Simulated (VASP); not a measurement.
# Band-edge properties of CsH, part 3 of 6

Aim: the gap of CsH, the masses at its band edges and their response to strain. The start is a computed cell from the Materials Project.

VASP 6.6.1, plane waves and PAW; the level of theory is named at each step.

So far, least gap on mesh and path (eV): step 3 (bands on a dense mesh, LDA) 2.27; step 5 (bands with spin-orbit coupling, LDA, spin-orbit coupling) 2.27.

### Step 7. Dielectric tensor, Born charges and zone-centre modes

This step: LDA; plane waves and PAW (Cs_sv, H) (VASP 6.6.1).

Perturbation theory gives the screening, the Born charges and the zone-centre modes; it wants a tight threshold.

Input file INCAR:

```
SYSTEM = CsH
PREC = Accurate
ENCUT = 400
EDIFF = 1E-08
NELM = 100
ISMEAR = 0
SIGMA = 0.02
LREAL = .FALSE.
ALGO = Normal
GGA = CA
NBANDS = 11
LORBIT = 11
LWAVE = .FALSE.
LCHARG = .FALSE.
KPAR = 4
IBRION = 8
LEPSILON = .TRUE.
```

Input file POSCAR:

```
CsH
1.0
    3.8184090000      0.0000000000      0.0000000000
    0.0000000000      3.8184090000      0.0000000000
    0.0000000000      0.0000000000      3.8184090000
Cs H
1 1
Direct
    0.0000000000      0.0000000000      0.0000000000
    0.5000000000      0.5000000000      0.5000000000
```

Input file KPOINTS:

```
Automatic mesh
0
Gamma
10 10 10
0 0 0
```

Potentials, in the order of the species: Cs_sv and H (LDA family, release 64).

Started as:

```console
mpirun -np 4 vasp_std
```

The log of the run:

```text
[... set-up lines as in an earlier step ...]
 entering main loop
       N       E                     dE             d eps       ncg     rms          rms(c)
DAV:   1     0.368367076695E+02    0.36837E+02   -0.37331E+03  1232   0.633E+02
DAV:   2    -0.304175842548E+01   -0.39878E+02   -0.38364E+02  1531   0.113E+02
DAV:   3    -0.558166821359E+01   -0.25399E+01   -0.25365E+01  1475   0.304E+01
DAV:   4    -0.559732828950E+01   -0.15660E-01   -0.15659E-01  1379   0.287E+00
DAV:   5    -0.559738612205E+01   -0.57833E-04   -0.57832E-04  1470   0.180E-01    0.323E+00
DAV:   6    -0.502588591765E+01    0.57150E+00   -0.59033E-01  1360   0.289E+00    0.130E+00
DAV:   7    -0.490087786438E+01    0.12501E+00   -0.49702E-01  1373   0.252E+00    0.503E-01
DAV:   8    -0.490732400784E+01   -0.64461E-02   -0.45737E-02  1325   0.887E-01    0.235E-01
DAV:   9    -0.490357075619E+01    0.37533E-02   -0.72830E-03  1361   0.329E-01    0.359E-02
DAV:  10    -0.490361584092E+01   -0.45085E-04   -0.82960E-04  1331   0.115E-01    0.187E-02
DAV:  11    -0.490361660120E+01   -0.76028E-06   -0.20597E-05  1325   0.174E-02    0.684E-03
DAV:  12    -0.490361524809E+01    0.13531E-05   -0.47892E-06  1435   0.876E-03    0.274E-03
DAV:  13    -0.490361527804E+01   -0.29947E-07   -0.34177E-07  1352   0.267E-03    0.141E-03
DAV:  14    -0.490361526607E+01    0.11969E-07   -0.35676E-08  1328   0.833E-04    0.444E-04
DAV:  15    -0.490361526673E+01   -0.66757E-09   -0.68936E-09   854   0.356E-04
   1 F= -.49036153E+01 E0= -.49036153E+01  d E =-.284450E-31
 Linear response reoptimize wavefunctions to high precision
DAV:   1    -0.490361526673E+01    0.95497E-11   -0.40498E-10   859   0.107E-04
 Linear response G [H, r] |phi>, progress :
  Direction:   1
       N       E                     dE             d eps       ncg     rms
RMM:   1    -0.395586629984E+02   -0.39559E+02    0.20252E+02  2564   0.555E+01
RMM:   2    -0.409633582424E+02   -0.14047E+01   -0.15438E+00  2075   0.762E+00
RMM:   3    -0.409728494559E+02   -0.94912E-02   -0.61235E-02  2134   0.106E+00
RMM:   4    -0.409731662774E+02   -0.31682E-03   -0.35056E-03  2247   0.214E-01
RMM:   5    -0.409731902978E+02   -0.24020E-04   -0.22106E-04  2264   0.427E-02
RMM:   6    -0.409731903959E+02   -0.98113E-07   -0.10946E-05  2061   0.853E-03
RMM:   7    -0.409731903665E+02    0.29375E-07   -0.99512E-07  1912   0.202E-03
RMM:   8    -0.409731903646E+02    0.18887E-08   -0.83796E-08  1816   0.435E-04
 Linear response G [H, r] |phi>, progress :
  Direction:   2
       N       E                     dE             d eps       ncg     rms
RMM:   1    -0.415602413181E+02   -0.41560E+02    0.17310E+02  2517   0.550E+01
RMM:   2    -0.432889947129E+02   -0.17288E+01   -0.16935E+00  2074   0.864E+00
RMM:   3    -0.433192784256E+02   -0.30284E-01   -0.33929E-02  2184   0.980E-01
RMM:   4    -0.433198998320E+02   -0.62141E-03   -0.22201E-03  2308   0.217E-01
RMM:   5    -0.433199604847E+02   -0.60653E-04   -0.70481E-05  2317   0.345E-02
RMM:   6    -0.433199616371E+02   -0.11524E-05   -0.27022E-06  2201   0.660E-03
RMM:   7    -0.433199616849E+02   -0.47791E-07   -0.89156E-08  1930   0.119E-03
RMM:   8    -0.433199616861E+02   -0.11837E-08    0.24820E-08  1875   0.267E-04
 Linear response G [H, r] |phi>, progress :
  Direction:   3
       N       E                     dE             d eps       ncg     rms
RMM:   1    -0.441773529270E+02   -0.44177E+02    0.89716E+01  2432   0.507E+01
RMM:   2    -0.461016698355E+02   -0.19243E+01   -0.12449E+00  2052   0.764E+00
RMM:   3    -0.461451006613E+02   -0.43431E-01   -0.19768E-02  2147   0.806E-01
RMM:   4    -0.461455008994E+02   -0.40024E-03   -0.12353E-03  2214   0.156E-01
RMM:   5    -0.461455365602E+02   -0.35661E-04   -0.43381E-05  2183   0.258E-02
RMM:   6    -0.461455373516E+02   -0.79138E-06   -0.16539E-06  2032   0.529E-03
RMM:   7    -0.461455373999E+02   -0.48336E-07   -0.61754E-08  1699   0.956E-04
RMM:   8    -0.461455374011E+02   -0.11752E-08   -0.59690E-10  1670   0.209E-04
 Linear response to external field (no local field effect), progress :
  Direction:   1
       N       E                     dE             d eps       ncg     rms          rms(c)
RMM:   1    -0.547155418137E+00   -0.54716E+00   -0.15846E+00  2824   0.264E+00
RMM:   2    -0.545395675842E+00    0.17597E-02   -0.14683E-02  2036   0.462E-01
RMM:   3    -0.545357446398E+00    0.38229E-04   -0.10019E-03  2006   0.651E-02
RMM:   4    -0.545366309401E+00   -0.88630E-05   -0.40618E-05  2090   0.101E-02
RMM:   5    -0.545366530589E+00   -0.22119E-06   -0.13423E-06  1740   0.181E-03
RMM:   6    -0.545366525137E+00    0.54522E-08   -0.95986E-08  1409   0.431E-04
 change of polarisation eV/A/(eV/A) component  1 :     1.091     0.225    -0.009
 dielectric tensor                  component  1 :     4.545     0.731    -0.030
 Linear response to external field (no local field effect), progress :
  Direction:   2
       N       E                     dE             d eps       ncg     rms          rms(c)
RMM:   1    -0.484891088046E+00   -0.48489E+00   -0.11796E+00  2827   0.259E+00
RMM:   2    -0.479230834770E+00    0.56603E-02   -0.10072E-02  2009   0.437E-01
RMM:   3    -0.479212072875E+00    0.18762E-04   -0.33031E-04  2000   0.466E-02
RMM:   4    -0.479212907936E+00   -0.83506E-06   -0.59740E-06  2077   0.515E-03
RMM:   5    -0.479212872441E+00    0.35495E-07   -0.26868E-07  1796   0.834E-04
RMM:   6    -0.479212870899E+00    0.15418E-08   -0.12342E-08  1405   0.148E-04
 change of polarisation eV/A/(eV/A) component  2 :     0.225     0.958    -0.233
 dielectric tensor                  component  2 :     0.731     4.115    -0.756
 Linear response to external field (no local field effect), progress :
  Direction:   3
       N       E                     dE             d eps       ncg     rms          rms(c)
RMM:   1    -0.412501418564E+00   -0.41250E+00   -0.95682E-01  2635   0.249E+00
RMM:   2    -0.410918867243E+00    0.15826E-02   -0.77083E-03  1997   0.374E-01
RMM:   3    -0.410922955658E+00   -0.40884E-05   -0.11849E-04  1962   0.320E-02
RMM:   4    -0.410922421550E+00    0.53411E-06   -0.38796E-06  2036   0.405E-03
RMM:   5    -0.410922400576E+00    0.20974E-07   -0.18008E-07  1675   0.641E-04
RMM:   6    -0.410922398768E+00    0.18084E-08   -0.10348E-08  1324   0.121E-04
 change of polarisation eV/A/(eV/A) component  3 :    -0.009    -0.233     0.822
 dielectric tensor                  component  3 :    -0.030    -0.756     3.671
 Linear response to external field, progress :
  Direction:   1
       N       E                     dE             d eps       ncg     rms          rms(c)
RMM:   1    -0.481517029752E+00   -0.48152E+00   -0.12403E+00  6177   0.258E+00
RMM:   2    -0.478515129852E+00    0.30019E-02   -0.10821E-02  4530   0.423E-01    0.934E-01
RMM:   3    -0.457100646955E+00    0.21414E-01   -0.23271E-02  4384   0.778E-01    0.505E-01
RMM:   4    -0.476704293851E+00   -0.19604E-01   -0.18658E-02  4401   0.706E-01    0.123E-01
RMM:   5    -0.488109358278E+00   -0.11405E-01   -0.10288E-03  4369   0.177E-01    0.170E-02
RMM:   6    -0.488270844029E+00   -0.16149E-03   -0.16785E-05  4726   0.212E-02    0.803E-03
RMM:   7    -0.488756989992E+00   -0.48615E-03   -0.18757E-06  4601   0.804E-03    0.698E-04
RMM:   8    -0.488781085079E+00   -0.24095E-04   -0.65965E-08  4841   0.100E-03    0.337E-04
RMM:   9    -0.488771722657E+00    0.93624E-05   -0.64127E-09  4936   0.503E-04    0.503E-05
RMM:  10    -0.488770647184E+00    0.10755E-05   -0.70673E-10  3707   0.633E-05    0.209E-05
RMM:  11    -0.488770306129E+00    0.34105E-06    0.23084E-09  3316   0.604E-05    0.582E-06
 change of polarisation eV/A/(eV/A) component  1 :     0.882     0.059    -0.066
 dielectric tensor                  component  1 :     3.868     0.190    -0.216
 Linear response to external field, progress :
  Direction:   2
       N       E                     dE             d eps       ncg     rms          rms(c)
RMM:   1    -0.481515519875E+00   -0.48152E+00   -0.12403E+00  6181   0.258E+00
RMM:   2    -0.478515160415E+00    0.30004E-02   -0.10822E-02  4530   0.424E-01    0.934E-01
RMM:   3    -0.457100549912E+00    0.21415E-01   -0.23271E-02  4385   0.778E-01    0.505E-01
RMM:   4    -0.476704078871E+00   -0.19604E-01   -0.18657E-02  4400   0.706E-01    0.123E-01
RMM:   5    -0.488109421548E+00   -0.11405E-01   -0.10288E-03  4363   0.177E-01    0.170E-02
RMM:   6    -0.488270787614E+00   -0.16137E-03   -0.16782E-05  4721   0.212E-02    0.803E-03
RMM:   7    -0.488756967891E+00   -0.48618E-03   -0.18761E-06  4594   0.804E-03    0.698E-04
RMM:   8    -0.488781069876E+00   -0.24102E-04   -0.65951E-08  4814   0.100E-03    0.337E-04
RMM:   9    -0.488771700658E+00    0.93692E-05   -0.66114E-09  4950   0.503E-04    0.503E-05
RMM:  10    -0.488770621153E+00    0.10795E-05    0.27251E-10  3700   0.634E-05    0.210E-05
RMM:  11    -0.488770281961E+00    0.33919E-06    0.15574E-08  3323   0.607E-05    0.597E-06
 change of polarisation eV/A/(eV/A) component  2 :     0.058     0.882    -0.066
 dielectric tensor                  component  2 :     0.189     3.868    -0.215
 Linear response to external field, progress :
  Direction:   3
       N       E                     dE             d eps       ncg     rms          rms(c)
RMM:   1    -0.481515363571E+00   -0.48152E+00   -0.12403E+00  6182   0.258E+00
RMM:   2    -0.478515091894E+00    0.30003E-02   -0.10821E-02  4529   0.423E-01    0.934E-01
RMM:   3    -0.457100598996E+00    0.21414E-01   -0.23271E-02  4383   0.778E-01    0.505E-01
RMM:   4    -0.476704213083E+00   -0.19604E-01   -0.18658E-02  4404   0.706E-01    0.123E-01
RMM:   5    -0.488109339803E+00   -0.11405E-01   -0.10288E-03  4369   0.177E-01    0.170E-02
RMM:   6    -0.488270805326E+00   -0.16147E-03   -0.16784E-05  4729   0.212E-02    0.803E-03
RMM:   7    -0.488756951660E+00   -0.48615E-03   -0.18764E-06  4593   0.804E-03    0.698E-04
RMM:   8    -0.488781062806E+00   -0.24111E-04   -0.66469E-08  4826   0.100E-03    0.337E-04
RMM:   9    -0.488771697635E+00    0.93652E-05   -0.81502E-09  4943   0.503E-04    0.502E-05
RMM:  10    -0.488770620741E+00    0.10769E-05   -0.79624E-10  3695   0.632E-05    0.210E-05
RMM:  11    -0.488770282986E+00    0.33775E-06    0.96043E-09  3278   0.605E-05    0.587E-06
 change of polarisation eV/A/(eV/A) component  3 :     0.006    -0.014     0.882
 dielectric tensor                  component  3 :     0.020    -0.045     3.868
 Linear response DOF=           2
 Linear response progress:
  Degree of freedom:   1/  2
       N       E                     dE             d eps       ncg     rms          rms(c)
RMM:   1    -0.165789864273E+00   -0.16579E+00    0.11131E-01  4743   0.193E+00
RMM:   2    -0.167907079005E+00   -0.21172E-02   -0.18639E-03  4367   0.288E-01    0.131E-02
RMM:   3    -0.167872168589E+00    0.34910E-04   -0.31641E-05  4824   0.366E-02    0.562E-03
RMM:   4    -0.167814438286E+00    0.57730E-04   -0.39838E-06  4803   0.124E-02    0.184E-03
RMM:   5    -0.167802999171E+00    0.11439E-04   -0.11362E-07  4864   0.212E-03    0.485E-04
RMM:   6    -0.167800865180E+00    0.21340E-05   -0.84059E-09  4932   0.590E-04    0.794E-05
RMM:   7    -0.167800415230E+00    0.44995E-06   -0.22858E-10  4894   0.741E-05    0.150E-05
RMM:   8    -0.167800303154E+00    0.11208E-06   -0.30216E-11  5127   0.210E-05    0.491E-06
RMM:   9    -0.167800347503E+00   -0.44349E-07    0.13736E-11  4873   0.407E-06    0.492E-07
RMM:  10    -0.167800339616E+00    0.78867E-08    0.60880E-11  3709   0.122E-06    0.170E-07
 first order change of Fermi-energy   0.57510E-03
 force on displaced ion       1 direction 1 :  -0.305  -0.000   0.000
 Born effective charge ion    1 direction 1 :   1.165   0.000   0.000
 Linear response progress:
  Degree of freedom:   2/  2
       N       E                     dE             d eps       ncg     rms          rms(c)
RMM:   1    -0.148294521197E-01   -0.14829E-01   -0.86141E-03  5298   0.292E-01
RMM:   2    -0.145688165182E-01    0.26064E-03   -0.24150E-04  4484   0.494E-02    0.616E-02
RMM:   3    -0.148499138078E-01   -0.28110E-03   -0.51458E-05  4205   0.243E-02    0.354E-02
RMM:   4    -0.154334890049E-01   -0.58358E-03   -0.69471E-05  4167   0.287E-02    0.286E-03
RMM:   5    -0.154616078584E-01   -0.28119E-04   -0.11443E-06  4547   0.540E-03    0.108E-03
RMM:   6    -0.154467317715E-01    0.14876E-04   -0.33085E-08  4362   0.771E-04    0.299E-04
RMM:   7    -0.154509939177E-01   -0.42621E-05   -0.78870E-09  4587   0.468E-04    0.378E-05
RMM:   8    -0.154510983454E-01   -0.10443E-06   -0.14942E-10  4805   0.642E-05    0.630E-06
RMM:   9    -0.154510609653E-01    0.37380E-07   -0.46476E-12  4762   0.115E-05    0.265E-06
RMM:  10    -0.154510385099E-01    0.22455E-07   -0.21472E-12  4343   0.285E-06    0.327E-07
RMM:  11    -0.154510438670E-01   -0.53571E-08   -0.26003E-12  2770   0.841E-07    0.100E-07
 first order change of Fermi-energy   0.25264E-03
 force on displaced ion       2 direction 1 :  -0.298   0.000  -0.000
 Born effective charge ion    2 direction 1 :  -1.164   0.000   0.000
 Born effective charges drift removed
 Linear response finished
```

Elapsed: 97 s, on 4 MPI ranks of AMD EPYC 7R43, shared host; peak memory 0.99 GiB; 6.4 min of CPU time.

From OUTCAR (step 7):

```text
   k-points           NKPTS =     56   k-points in BZ     NKDIM =     56   number of bands    NBANDS=     11

   NELECT =      10.0000    total number of electrons

  Total       -0.6890730     -0.6890730     -0.6890730      0.0000000      0.0000000      0.0000000
  in kB      -19.8302634    -19.8302634    -19.8302634      0.0000000      0.0000000      0.0000000
  external PRESSURE =     -19.8302634 kB  Pullay stress =       0.0000000 kB

 MACROSCOPIC STATIC DIELECTRIC TENSOR (including local field effects in DFT)
 ------------------------------------------------------
           3.867929     0.000000     0.000000
          -0.000000     3.867929     0.000000
           0.000000     0.000000     3.867929
 ------------------------------------------------------

 PIEZOELECTRIC TENSOR (including local field effects)  for field in x, y, z        (C/m^2)
          XX          YY          ZZ          XY          YZ          ZX
  --------------------------------------------------------------------------------
  x     0.00000     0.00000     0.00000     0.00000     0.00000     0.00000
  y     0.00000     0.00000     0.00000     0.00000     0.00000     0.00000
  z     0.00000     0.00000     0.00000     0.00000     0.00000     0.00000

 BORN EFFECTIVE CHARGES (including local field effects) (in |e|, cummulative output)
 ---------------------------------------------------------------------------------
 ion    1
    1     1.16450     0.00000     0.00000
    2    -0.00000     1.16450    -0.00000
    3     0.00000     0.00000     1.16450
 ion    2
    1    -1.16450    -0.00000    -0.00000
    2     0.00000    -1.16450     0.00000
    3    -0.00000    -0.00000    -1.16450

 Eigenvectors and eigenvalues of the dynamical matrix
 ----------------------------------------------------

   1 f  =    8.562666 THz    53.800818 2PiTHz  285.619797 cm-1    35.412326 meV
             X         Y         Z           dx          dy          dz
      0.000000  0.000000  0.000000    -0.000000    0.087530   -0.000000
      1.909204  1.909204  1.909204    -0.000000   -0.996162    0.000000

   2 f  =    8.562666 THz    53.800818 2PiTHz  285.619797 cm-1    35.412326 meV
             X         Y         Z           dx          dy          dz
      0.000000  0.000000  0.000000    -0.000000   -0.000000   -0.087530
      1.909204  1.909204  1.909204     0.000000    0.000000    0.996162

   3 f  =    8.562666 THz    53.800818 2PiTHz  285.619797 cm-1    35.412326 meV
             X         Y         Z           dx          dy          dz
      0.000000  0.000000  0.000000     0.087530   -0.000000   -0.000000
      1.909204  1.909204  1.909204    -0.996162    0.000000    0.000000

   4 f/i=    0.009550 THz     0.060002 2PiTHz    0.318540 cm-1     0.039494 meV
             X         Y         Z           dx          dy          dz
      0.000000  0.000000  0.000000    -0.000000   -0.000000   -0.996162
      1.909204  1.909204  1.909204     0.000000    0.000000   -0.087530

   5 f/i=    0.009550 THz     0.060002 2PiTHz    0.318540 cm-1     0.039494 meV
             X         Y         Z           dx          dy          dz
      0.000000  0.000000  0.000000     0.000000   -0.996162    0.000000
      1.909204  1.909204  1.909204     0.000000   -0.087530    0.000000

   6 f/i=    0.009550 THz     0.060002 2PiTHz    0.318540 cm-1     0.039494 meV
             X         Y         Z           dx          dy          dz
      0.000000  0.000000  0.000000    -0.996162   -0.000000   -0.000000
      1.909204  1.909204  1.909204    -0.087530    0.000000    0.000000

 MACROSCOPIC STATIC DIELECTRIC TENSOR IONIC CONTRIBUTION
 ------------------------------------------------------
          14.614900    -0.000000     0.000000
          -0.000000    14.614900     0.000000
           0.000000     0.000000    14.614900
 ------------------------------------------------------

 ELASTIC MODULI CONTR FROM IONIC RELAXATION (kBar)
 Direction    XX          YY          ZZ          XY          YZ          ZX
 --------------------------------------------------------------------------------
 XX           0.0000      0.0000      0.0000      0.0000      0.0000      0.0000
 YY           0.0000      0.0000      0.0000      0.0000      0.0000      0.0000
 ZZ           0.0000      0.0000      0.0000      0.0000      0.0000      0.0000
 XY           0.0000      0.0000      0.0000      0.0000      0.0000      0.0000
 YZ           0.0000      0.0000      0.0000      0.0000      0.0000      0.0000
 ZX           0.0000      0.0000      0.0000      0.0000      0.0000      0.0000
 --------------------------------------------------------------------------------

 PIEZOELECTRIC TENSOR IONIC CONTR  for field in x, y, z        (C/m^2)
          XX          YY          ZZ          XY          YZ          ZX
  --------------------------------------------------------------------------------
  x     0.00000     0.00000     0.00000     0.00000     0.00000     0.00000
  y     0.00000     0.00000     0.00000     0.00000     0.00000     0.00000
  z     0.00000     0.00000     0.00000     0.00000     0.00000     0.00000

[... 8 parts as in an earlier step ...]

[... 3 further parts left out ...]
```

Energies printed during the response cycles are not total energies of the cell. The dielectric response converges more slowly with the mesh than energies do, so tensor and charges may still move on a finer one.

This step gave:

```
bands                     : 11
irreducible k-points      : 56
pressure of the cell      : -1.983 GPa
largest force of the cell : 0 eV/Å
Fermi energy              : 0.8282 eV
least direct gap at k     : 0.5, 0.5, 0.5
```

Electronic dielectric tensor with local fields:

```
3.87 0.00 0.00
0.00 3.87 0.00
0.00 0.00 3.87
```

Ionic part of the static dielectric tensor:

```
14.61  0.00  0.00
 0.00 14.61  0.00
 0.00  0.00 14.61
```

Born effective charge (e), principal values of the symmetric part by kind of site:

```tsv
atom	atoms with these values	low	middle	high	mean
Cs1	1	1.16	1.16	1.16	1.16
H2	1	-1.16	-1.16	-1.16	-1.16
```

In full for H2:

```
-1.16  0.00  0.00
 0.00 -1.16  0.00
 0.00  0.00 -1.16
```

Lines of the infrared spectrum (strongest = 100):

```tsv
position (cm⁻¹)	lines merged	squared mode dipole, relative
286	3	100
```

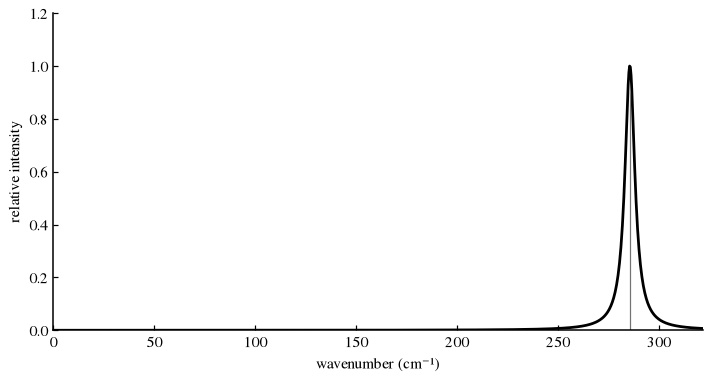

The infrared spectrum, broadened with Lorentzians of width 6 cm⁻¹; bars mark the lines.

Transverse limit, no LO-TO splitting. Modes at Γ, with each element's share of the kinetic energy:

```tsv
mode	frequency (cm⁻¹)	symmetry	IR	Cs %	H %
1	-0.3	acoustic	8.1e-7	99	1
2	-0.3	acoustic	8.1e-7	99	1
3	-0.3	acoustic	8.1e-7	99	1
4	285.6	T1u	1.4	1	99
5	285.6	T1u	1.4	1	99
6	285.6	T1u	1.4	1	99
```

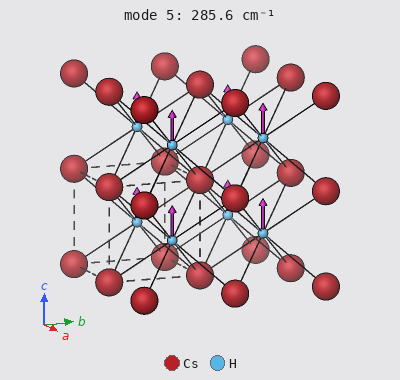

Displacement patterns of mode 5 at Γ; arrows are exaggerated. 2×2×2 cells are drawn. Some periodic images of atoms are drawn too.

(Continued in part 4 of 6.)

[Lines on the potential files, build, host, timing and source positions are cut from VASP's logs without a mark.]

[Logs are printed without paths, hosts, clocks, repeated set-up lines and the standing remarks that a program may print on its own settings, such as how far it seeks lower states.]

[Hosts, paths, dates, database ids (printed as entryN), source tags and the programs' standing remarks are cut or masked in the printed files.]

[In band tables of VASP the shares of atoms and orbitals are scaled to a sum of 1 inside the atoms' spheres.]
